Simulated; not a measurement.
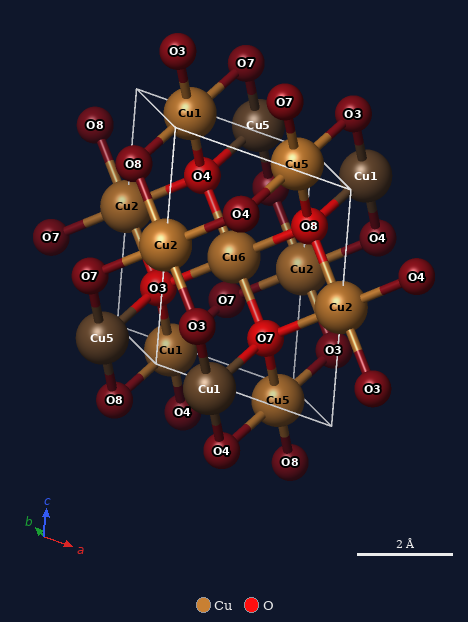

Figure 1. The structure as given in the input (ball-and-stick view of the reduced cell, seen slightly off an axis; neighbours outside the cell are drawn fainter; atoms are numbered from 1 in the order of the input).

**Run report: CuO, band-structure calculation**

The run: band-structure calculation of CuO (8 atoms in the cell). Method and program: DFT r2SCAN, scalar-relativistic, plane waves, PAW, spin-polarised.

The structure derives from an entry of the Crystallography Open Database. Figures and captions count atoms from 1; the log counts them from 0 in places.

### What the program printed
```
Warning: checkpoint.read: spin seed differs: saved 195161c9dfc8…, current ec8d29a50348…; the loaded state replaces the seed-built initial guess (but the starting_ns of a DFT+U solve that opens without the state's occupation matrices), so the run may converge into the producing seed's basin, or, where the symmetry group that follows from this deck's starting moments and starting_ns does not hold the saved magnetisation, lose that magnetisation at its first build. Where atoms have moved since the state was saved, this difference can also decide whether moments are moved with them. A self-consistent run of this deck without the state starts from its starting moments and, under a DFT+U term, its starting_ns
scf.n_extra_bands = 31 over 50 filled bands (N_el = 100.0): the run solves 81 bands
Engine: dft, x86_64-unknown-linux-gnu
Pseudopotentials: kind: paw
Pseudopotential: Cu, paw, valence charge 19, recommended cutoff 500 eV (meta_gga), Cu.paw
Pseudopotential: O, paw, valence charge 6, recommended cutoff 500 eV (meta_gga), O.paw
Functional definition: r2SCAN
  parameter k0 = 0.174
  parameter k1 = 0.065
  parameter a1 = 4.9479
  exchange = r2scan_x(k0 = k0, k1 = k1, a1 = a1)
  correlation = r2scan_c
Crystal: 8 atoms, lattice volume = 86.098 Å³
Basis set: ecut = 500 eV, 2171 PW (Γ), exchange–correlation on 180×180×120 points (64 copies of the dense FFT grid, shifted against one another)
Bands: 81, of which v1, the nominal top of the filled ones, is band 50 counted from 1 (49 counted from 0)
Symmetry: 2 space group operations
Space group: C2 (ITA 5), of the structure as read, at distance tolerance 4.4e-5 Å
Magnetic group: BNS 5.16 (UNI 23), of the structure as read, at distance tolerance 4.4e-5 Å
k-points: 282 of 1000 (time reversal used)
Non-local potential: Cu, projectors of the file, l = 0: 3, l = 1: 2, l = 2: 3, l = 3: 1
Non-local potential: O, projectors of the file, l = 0: 2, l = 1: 2, l = 2: 1
PAW form: soft (Blöchl's): semilocal exchange-correlation on the pseudo side does not see the compensation charge
PAW frozen core: Cu, regenerated for the run's functional (the file was generated under x = pbe(κ = 0.804, μ = 0.2195149727645171), c = pbe(β = 0.06672455060314922))
PAW frozen core: O, regenerated for the run's functional (the file was generated under x = pbe(κ = 0.804, μ = 0.2195149727645171), c = pbe(β = 0.06672455060314922))
PAW one-centre angular grid: Cu, 590 points (default); XC on 160 Gauss nodes
PAW one-centre angular grid: O, 302 points (default); XC on 160 Gauss nodes
Initial density: read from a saved state, or passed on in memory by an earlier SCF of this step, an earlier step, the calling program or the single point that the run made first
Stability of the state it starts from, as read at its close in the collinear treatment: not read, because the mixer in use, unlike msr1, does not test its closes by its own steps (another_mixer); its run was given moments
Starting moments: Σ|m| = 2.52 μB on 4 of 8 sites; this step starts from the density that it was given
Initial wavefunctions: pseudopotential atomic-orbital guess
Functional: x = r2scan, c = r2scan; τ floored in thin density (d = 2e-4 eV/Å³)
the translation (0.5, 0.5, 0.5) carries every atom to within crystal.symmetry.tolerance of an atom of its element with the starting moment reversed, but both spin channels are solved: the run starts from a saved state that isn't shown to keep it, or this solve from the single point that its walk made first
iter 1 solved again at ethr=5.44e-8 eV; its pass at ethr=3.10e-3 eV (dr2=5.44e-5 eV) is discarded
SCF iter   1: F=—  HF=-28794.976049 eV  |F-HF|=—  |Δ(HF+E_count)|=         —  Δρ=3.89e-7 (↑3.88e-7 ↓3.89e-7)  dr2=1.02e-10  dr2_τ=8.94e-12  dr2_m=5.21e-11  M=0.000 μB ∫|m|=3.090 μB  β_m=0.30  ethr=5.44e-8  ⟨swp⟩=7.3  Hψ=325515  notcnv=0  defer=63
eigensolver tolerance schedule: the retry pair's looser diagonalisation over-reported the residual by 532624.11 of it (diagonalisation noise at an unbounded share of the residual, at the tolerance the schedule requests for it); recorded, not acted on — ethr = c·dr2/N_el stays at c = 1.0e-1
preconditioner: auto → Resta (q_TF=auto, 2.797 Å⁻¹)  ε∞=3.6  [insulator: Δε(μ)=0.401 eV  Ē_g=20.574 eV  σ=0.050 eV  W_gap=1.00  n_scr=32 (ndim 8)  ℏωp=33.0 eV  f_vac=0.049  D(μ)=0.00/eV (n_scr^D=0)  ε∞_Penn≈3.6]
spin=Collinear: Resta preconditioning applied to the charge; magnetization (m = ρ↑ − ρ↓) channel mixes plain (no charge-response kernel on spin).
SCF iter   2: F=-28794.976048 eV  HF=-28794.976048 eV  |F-HF|=1.75e-10  |Δ(HF+E_count)|=   3.11e-7  Δρ=2.20e-7 (↑2.20e-7 ↓2.20e-7)  dr2=2.86e-11  dr2_τ=5.44e-12  dr2_m=1.35e-11  M=0.000 μB ∫|m|=3.090 μB  ethr=1.00e-12  ⟨swp⟩=9.0  Hψ=189565  notcnv=0
SCF 1 converged in 2 iterations: F = -28794.976048 eV  dr2 = 2.86e-11
  greatest PAW one-centre occupation: 1.000 electrons in one spin orbital (limit 2), on the Cu atom at site 1 (counted from 0), in its partial waves of l = 0
this state was not tested for a lower state beside it, because the mixer in use, unlike msr1, does not test its closes by its own steps (another_mixer; see scf.mixing.algorithm and scf.lower_state_search)
NSCF: frozen V_eff on 158 k-points
the translation (0.5, 0.5, 0.5) carries every atom to within crystal.symmetry.tolerance of an atom of its element with the starting moment reversed, but both spin channels are solved: the SCF whose density it solves on was not solved under it
NSCF: frozen V_eff on 904 k-points
the translation (0.5, 0.5, 0.5) carries every atom to within crystal.symmetry.tolerance of an atom of its element with the starting moment reversed, but both spin channels are solved: the SCF whose density it solves on was not solved under it
SCF converged after 2 iterations
Magnetization: 0.0000 μB (50.0000 up, 50.0000 down)
Absolute magnetization: 3.0777 μB (∫|ρ↑−ρ↓|, with the PAW one-centre terms)
Spin contamination: 1.5945 ħ² per cell (⟨S²⟩ above its minimum at these occupations)
Per-site moments (μB) at R_I (Å): [(0.5770414742121512, 0.7982791567373019), (0.5770414742121509, 0.7982791567373012), (-1.0331178918623986e-9, 0.7982919575942521), (5.535151780798171e-6, 0.7982791567373012), (-0.5770414728124514, 0.7982791573665717), (-0.5770414728124514, 0.7982791573665717), (-1.0331180098032264e-9, 0.7982919575942519), (-5.535488459739727e-6, 0.7982791573665717)]
Free energy (F): -28794.976048 eV
Harris-Foulkes:  -28794.976048 eV  (|F-HF|=1.75e-10)
Internal energy: -28794.976048 eV  (E = F + TS)
E sigma→0 (E₀):  -28794.976048 eV
Fermi energy:    11.207313 eV
--- Per-component energies (eV) ---
  E_band       = -1956.693092
  E_kinetic    = 1886.955417
  E_local      = -20103.493449  (includes V_loc(G=0)·N_el)
  E_nonlocal   = 1759.893475
  E_hartree    = 8711.698323
  E_xc         = -624.065710
  E_vxc        = -912.111455  (∫ρ·V_xc dr)
  E_paw        = -7332.814723  (= ΣΔE_a)
  E_vpaw       = -2072.212780  (= ΣTr[D̂ρ^β])
  E_aug_tail   = 0.004842  (compensation charges beyond the density's cutoff)
  E_vtau       = 60.874583  (kinetic-family band-sum trace: ∫τ·v_τ [+ j·A + Jᵃ·Aᵃ] dr)
  E_ewald      = -13091.822029
  E_core_change = -1.332196  (= ΣΔE_core)
  E_smearing   = -0.000000  (= −TS)
  E_closure    = -0.000000  (closes the sum)
  Σ components = -28794.976048   (vs F -28794.976048, Δ=0.00e0)
--- Forces (eV/Å), atoms counted from 1 ---
  atom   1  Cu    -0.00001374     0.00000149     0.00004932
  atom   2  Cu     0.00001374     0.00000149    -0.00004932
  atom   3  O     -0.00000000     0.00005397    -0.00000003
  atom   4  O     -0.00000000    -0.00005802    -0.00000000
  atom   5  Cu    -0.00001381     0.00000154     0.00004934
  atom   6  Cu     0.00001381     0.00000154    -0.00004934
  atom   7  O      0.00000000     0.00005397     0.00000003
  atom   8  O     -0.00000000    -0.00005800    -0.00000000
  max |Σ_I F_I| component: 2.03e-6 eV/Å
--- Stress (GPa, compression-positive) ---
       -0.022867       0.000000      -0.001360
        0.000000       0.015341       0.000000
       -0.001353       0.000000       0.005111
  P = ⅓ Tr σ = -0.0008 GPa (-0.008 kbar)
--- Band table (eV; the first three rows and the last of 564) ---
  k-point 0 ↑: bands = ["-106.3699", "-106.3697", "-105.2908", "-105.2906", "-62.4724", "-62.4724", "-62.4458", "-62.4428", "-61.5887", "-61.5887", "-61.2116", "-61.2115", "-61.1035", "-61.1035", "-61.0809", "-61.0776", "-9.8177", "-8.4821", "-8.3940", "-8.3934", "2.6286", "4.8664", "4.8707", "4.9962", "5.0065", "5.0656", "5.0683", "5.8350", "5.8386", "6.9486", "7.3619", "7.5401", "7.6369", "7.6386", "7.6796", "7.6803", "8.2239", "8.2289", "8.2349", "8.3017", "8.3262", "8.3287", "8.5420", "8.6845", "8.9634", "8.9853", "9.4523", "9.4753", "10.3654", "10.3668", "12.3539", "12.3635", "12.9443", "15.3797", "15.3797", "17.7999", "19.0628", "22.6728", "22.6734", "23.1907", "23.1915", "25.2142", "26.5184", "26.5225", "26.8984", "27.6153", "27.8006", "27.8022", "27.8908", "27.8913", "28.1835", "28.2601", "29.5898", "29.5911", "31.9805", "31.9833", "32.5759", "34.1909", "36.7593", "36.8117", "37.2681"]
  k-point 1 ↑: bands = ["-106.3699", "-106.3697", "-105.2908", "-105.2906", "-62.4725", "-62.4723", "-62.4457", "-62.4429", "-61.5887", "-61.5886", "-61.2116", "-61.2115", "-61.1036", "-61.1034", "-61.0808", "-61.0777", "-9.7825", "-8.4834", "-8.4494", "-8.3763", "2.7030", "4.7084", "4.7809", "4.9393", "4.9798", "5.2569", "5.2722", "5.7910", "5.8865", "6.8279", "7.1597", "7.5215", "7.5580", "7.6289", "7.7205", "7.7617", "8.1905", "8.2189", "8.2490", "8.3025", "8.3320", "8.4013", "8.6181", "8.7107", "8.9138", "8.9422", "9.4149", "9.4433", "10.1991", "10.5265", "12.2658", "12.3551", "13.1692", "15.1826", "15.7971", "17.8598", "19.0767", "22.6206", "22.6530", "23.1663", "23.2747", "24.9814", "26.1981", "26.7058", "26.8623", "26.9904", "27.0024", "27.5196", "28.3761", "28.3773", "28.5846", "28.6995", "29.7114", "29.8771", "32.0600", "32.1118", "32.5686", "34.6181", "36.2239", "36.8101", "37.1120"]
  k-point 2 ↑: bands = ["-106.3699", "-106.3697", "-105.2908", "-105.2907", "-62.4726", "-62.4722", "-62.4456", "-62.4430", "-61.5888", "-61.5885", "-61.2117", "-61.2115", "-61.1037", "-61.1033", "-61.0807", "-61.0778", "-9.6803", "-8.5515", "-8.4852", "-8.3853", "2.9158", "4.5297", "4.6436", "4.9381", "5.0116", "5.4097", "5.5071", "5.7551", "5.9936", "6.4991", "6.7710", "7.4116", "7.5381", "7.6385", "7.8165", "7.8379", "8.0833", "8.1817", "8.2480", "8.3348", "8.4123", "8.4993", "8.7014", "8.7902", "8.8140", "8.9110", "9.2682", "9.3700", "10.0739", "10.6014", "12.0712", "12.2881", "13.7727", "15.3079", "16.2408", "17.8172", "19.3649", "22.5883", "22.7195", "23.0255", "23.4284", "24.5666", "25.4422", "25.8039", "26.0587", "27.0344", "27.0716", "27.6019", "28.2916", "28.9114", "29.1306", "29.7612", "29.9806", "30.3061", "32.2693", "32.6318", "32.9331", "34.3881", "35.4142", "36.7249", "37.8085"]
  k-point 281 ↓: bands = ["-106.3698", "-106.3697", "-105.2908", "-105.2907", "-62.4728", "-62.4720", "-62.4451", "-62.4436", "-61.5888", "-61.5884", "-61.2119", "-61.2114", "-61.1039", "-61.1031", "-61.0801", "-61.0784", "-9.1045", "-9.1043", "-8.4696", "-8.4531", "3.9083", "4.0543", "4.5018", "4.9770", "5.3147", "5.4386", "5.5556", "5.5744", "5.7170", "5.7263", "6.9037", "6.9396", "7.7060", "7.7204", "7.8091", "7.8964", "8.0856", "8.1264", "8.2122", "8.4296", "8.5235", "8.5681", "8.7072", "8.7912", "8.8399", "8.8906", "9.0646", "9.1796", "9.8724", "10.4380", "11.5858", "12.0938", "15.7974", "15.9936", "16.8928", "17.0275", "22.1948", "22.2161", "22.5349", "22.5870", "23.3602", "23.3939", "23.7866", "23.8301", "25.9867", "26.0276", "27.4134", "27.4728", "29.6847", "29.6987", "30.1879", "30.2056", "30.5600", "30.5869", "32.7677", "32.7921", "33.7612", "33.7675", "37.6555", "37.6883", "38.0251"]
--- Löwdin populations: 8 sites ---
  site symbol       q [e]    m [muB]
     0     Cu     17.9086     0.5019
     1     Cu     17.9086     0.5019
     2      O      6.9720    -0.0000
     3      O      6.9722     0.0000
     4     Cu     17.9086    -0.5019
     5     Cu     17.9086    -0.5019
     6      O      6.9720    -0.0000
     7      O      6.9722    -0.0000
  spilling = 0.004772 (of n_electrons = 100.000000)
--- Bader charges: 8 sites ---
  site symbol  charge [e]  shift [e]    m [muB]
     0     Cu      1.0934     0.0069     0.5619
     1     Cu      1.0934     0.0069     0.5619
     2      O     -1.0933     0.0069     0.0000
     3      O     -1.0935     0.0069     0.0000
     4     Cu      1.0934     0.0069    -0.5619
     5     Cu      1.0934     0.0069    -0.5619
     6      O     -1.0933     0.0069     0.0000
     7      O     -1.0935     0.0069     0.0000
  estimated error of the sums over rays = 3.1e-4 e
```

### File bader_charges.tsv
```
# site	symbol	x_ang	y_ang	z_ang	partial_charge_e	electrons	volume_ang3	relative_density_drop	shared_charge_e	partial_wave_shift_e	spin_moment_mub
# quadrature_error_electrons = 3.1e-4
0	Cu	0.9979	1.0210	0.0891	1.09339	27.90661	10.56	-	1.09339	0.00686	0.56192
1	Cu	0.7933	-1.0209	2.6511	1.09340	27.90660	10.56	-	1.09340	0.00686	0.56192
2	O	1.9177	-0.0002	1.4516	-1.09330	9.09330	10.97	-	-1.09330	0.00686	0.00000
3	O	1.7131	0.0002	4.0136	-1.09349	9.09349	10.97	-	-1.09349	0.00686	0.00001
4	Cu	0.5887	1.0210	5.2131	1.09339	27.90661	10.56	-	1.09339	0.00686	-0.56192
5	Cu	0.3842	-1.0209	7.7752	1.09339	27.90661	10.56	-	1.09339	0.00685	-0.56192
6	O	1.5086	-0.0002	6.5757	-1.09330	9.09330	10.97	-	-1.09330	0.00686	0.00000
7	O	1.3040	0.0002	9.1377	-1.09349	9.09349	10.97	-	-1.09349	0.00686	-0.00001
```

### File populations.tsv
```
# site	symbol	l	j	q_up	q_dn
# orbitals = lowdin
# n_electrons = 100.000000
# spilling = 0.004772
0	Cu	0_3S	-	0.998577	0.998579
0	Cu	0_4S	-	0.283007	0.299178
0	Cu	1_3P	-	2.999141	2.999265
0	Cu	2_3D	-	4.924517	4.406369
1	Cu	0_3S	-	0.998577	0.998579
1	Cu	0_4S	-	0.283007	0.299178
1	Cu	1_3P	-	2.999141	2.999265
1	Cu	2_3D	-	4.924517	4.406369
2	O	0_2S	-	0.920876	0.920876
2	O	1_2P	-	2.565112	2.565112
3	O	0_2S	-	0.920849	0.920849
3	O	1_2P	-	2.565241	2.565229
4	Cu	0_3S	-	0.998579	0.998577
4	Cu	0_4S	-	0.299178	0.283007
4	Cu	1_3P	-	2.999265	2.999141
4	Cu	2_3D	-	4.406369	4.924517
5	Cu	0_3S	-	0.998579	0.998577
5	Cu	0_4S	-	0.299178	0.283007
5	Cu	1_3P	-	2.999265	2.999141
5	Cu	2_3D	-	4.406369	4.924517
6	O	0_2S	-	0.920876	0.920876
6	O	1_2P	-	2.565112	2.565112
7	O	0_2S	-	0.920849	0.920849
7	O	1_2P	-	2.565229	2.565241
```

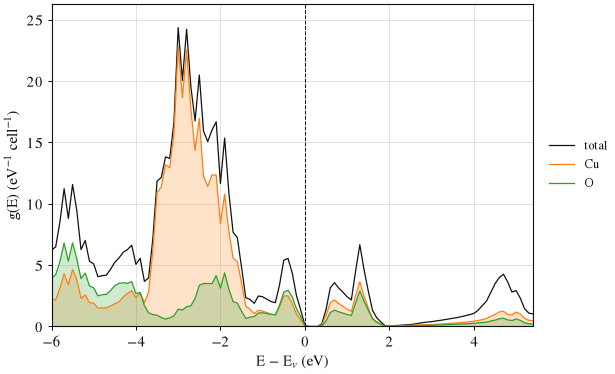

Figure 2. Density of states (projected on Löwdin-orthogonalised atomic shells), with energies from the valence-band top. There is a gap of 0.40 eV on the k-point mesh.

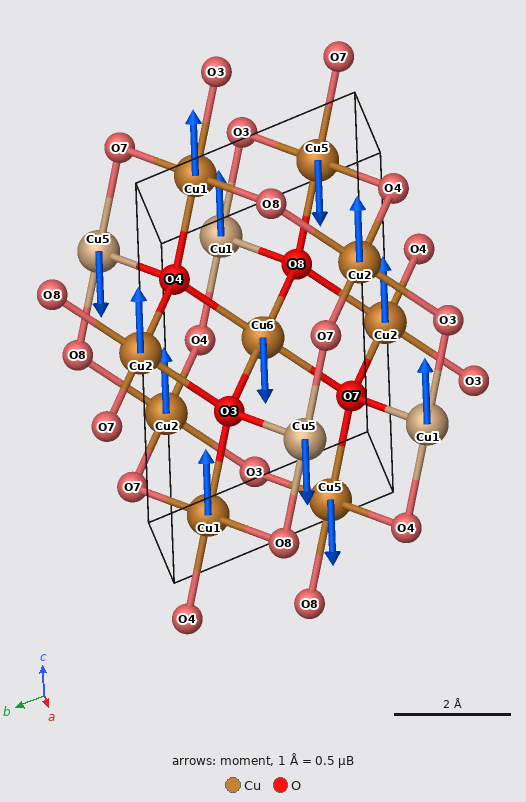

Figure 3. Magnetic moments of the sites as blue arrows (ball-and-stick view of the reduced cell, seen at an oblique angle; neighbours outside the cell are drawn fainter; atoms are numbered from 1 in the order of the input); small moments hardly show. The run is collinear, so the axis drawn is arbitrary. Site moments: Cu1, Cu2 (0.58 μB); Cu5, Cu6 (−0.58 μB). They are counted near the atoms and needn't add up to the moment of the cell.

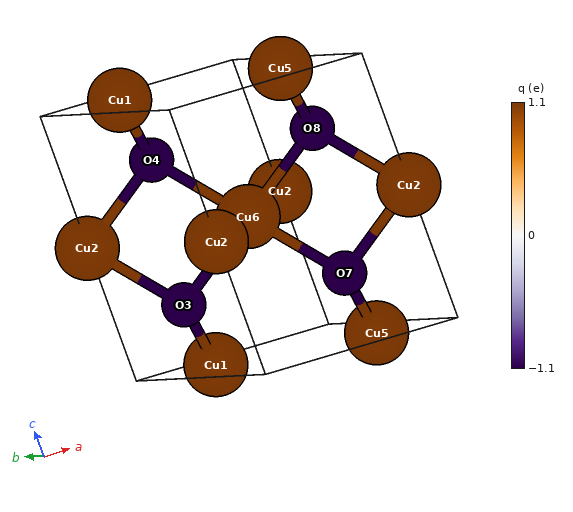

Figure 4. Bader charges, as the colour of each atom (ball-and-stick view of the reduced cell, seen at an oblique angle; atoms are numbered from 1 in the order of the input). By element: Cu +1.09 and O −1.09 e.

The run was set up as follows.

### Input
```yaml
crystal:
  lattice:
    - [1.6351233056, -2.041889749, 5.287038539]
    - [1.6351233056, 2.041889749, 5.287038539]
    - [-4.088469211, 0.0, -0.3259038378]
  atoms:
    - { symbol: Cu, position: [-0.2490784954, 0.2509244555, -0.2433272338], spin: 0.63 }
    - { symbol: Cu, position: [0.5009255445, 0.0009284954, 0.0066772338], spin: 0.63 }
    - { symbol: O, position: [0.1259658409, 0.1258841591, -0.3683250002] }
    - { symbol: O, position: [0.3758871093, 0.3759628907, -0.118325] }
    - { symbol: Cu, position: [0.2509215051, 0.7509244547, 0.2566727656], spin: -0.63 }
    - { symbol: Cu, position: [1.0009255453, 0.5009284948, 0.5066772344], spin: -0.63 }
    - { symbol: O, position: [0.6259658409, 0.6258841591, 0.1316750002] }
    - { symbol: O, position: [0.8758871093, 0.8759628906, 0.381675] }
basis:
  ecutwfc: 500
  ecutrho_ratio: 4
kpoints:
  mp_grid: { grid: [10, 10, 10] }
  band_path:
    path:
      - [[0.0, 0.0, 0.0], [0.49984072, 0.49984072, -1.0], [0.5019888, 0.49769263, -1.0]]
      - [[0.49785191, -0.49785191, 0.0], [0.0, 0.0, 0.0], [0.5, 0.5, 0.0], [0.99785191, 0.00214808, 0.0]]
      - [[1.0019888, 0.99769262, -1.0], [0.99984071, 0.99984071, -1.0], [0.49984072, 0.49984072, -1.0]]
      - [[0.0, 0.0, 0.0], [0.49992036, -7.964e-05, -0.5], [0.99992035, 0.49992035, -0.5], [0.5, 0.5, 0.0], [0.99984071, 0.99984071, -1.0]]
    npoints: 14
hamiltonian:
  xc: r2scan
scf:
  occupations: { method: gaussian, width: 0.05 }
  n_extra_bands: 31
output:
  forces: true
  stress: true
  eigenvalues: true
  populations: true
  dos: { projected: true, de: 0.02, nscf_kmesh: { grid: [15, 15, 15] } }
  bader: true
magnetization:
  spin_polarized: true
checkpoint:
  read: start.run
  write: ck
  compress: false
  write_wavefunctions: false
  write_every: 100000
```

Launch command:
```bash
dft run input.yaml --threads 4 --pin off --max-ram 10240MiB --backend cpu --events-out ev --progress --plain --runs-dir out
```

### Key numbers

| quantity | value |
| --- | --- |
| outcome | converged |
| space group (tolerance 0.01 Å) | Cccm (66) |
| electrons treated | 100 |
| free energy | −28794.9760 eV |
| Fermi energy | 11.207 eV |
| gap on the k-point mesh | 0.40 eV |
| gap on the band path | 0.40 eV |
| net moment of the cell | 0.00 μB |
| integrated absolute moment | 3.08 μB |
| pressure | 0.00 GPa |
| largest force (length of the vector) | under 0.001 eV/Å |
| hardware | 4 threads of Intel Xeon @ 2.50GHz (Skylake/Cascade Lake), 12 GiB of memory available, shared host |
| wall time | 14 min (CPU time 52 min) |
| peak memory | 6.3 GiB |

### Remarks

Warnings of the run: the state was not tested for a lower one. Semilocal DFT without U tends to delocalise the d electrons of such compounds and to underestimate the gap.
